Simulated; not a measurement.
# Which transitions make the dielectric constant of LiH?

LiH, cubic, space group Fm3̄m (No. 225); a = 4.074 Å. The response was computed with LDA, from independent transitions between the bands, on a mesh of 12 × 12 × 12 k-points, with Gaussian lines of 0.25 eV full width.

By the Kramers–Kronig relation, ε₂ at all energies fixes ε₁ at zero, which with the ions held still is ε∞.

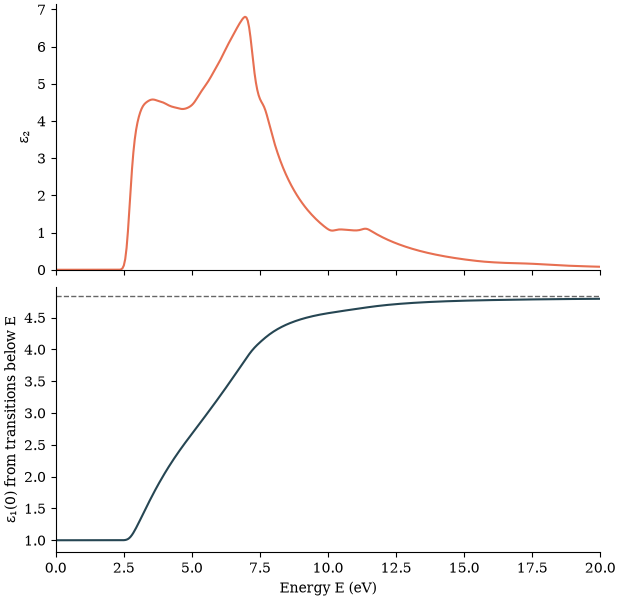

The lower curve adds up the transitions by ε₁(0) = 1 + (2/π) ∫ ε₂(E)/E dE, from zero to the energy on the axis. The dashed line marks where the run's own curve of ε₁ starts, 4.84. Half of what exceeds 1 is reached at 5.4 eV; transitions above 8 eV add 0.56. The integral ends at 4.80, within one per cent of that line. Weighted with E instead of 1/E, the same integral counts electrons: up to 20 eV it comes to 1.8 electrons for each LiH.

Local fields, left out here, as a rule lower ε∞. Excitons are missing, so measured absorption is stronger near its onset. Since LDA tends to underestimate gaps, a measured ε∞ is probably lower.

The run (SCF and optical response, LDA, LiH, 2 atoms, k-mesh 9×9×9, cutoff 420 eV, dense mesh 12×12×12) took 1.7 s on 4 threads of Arm Neoverse V1, shared host.
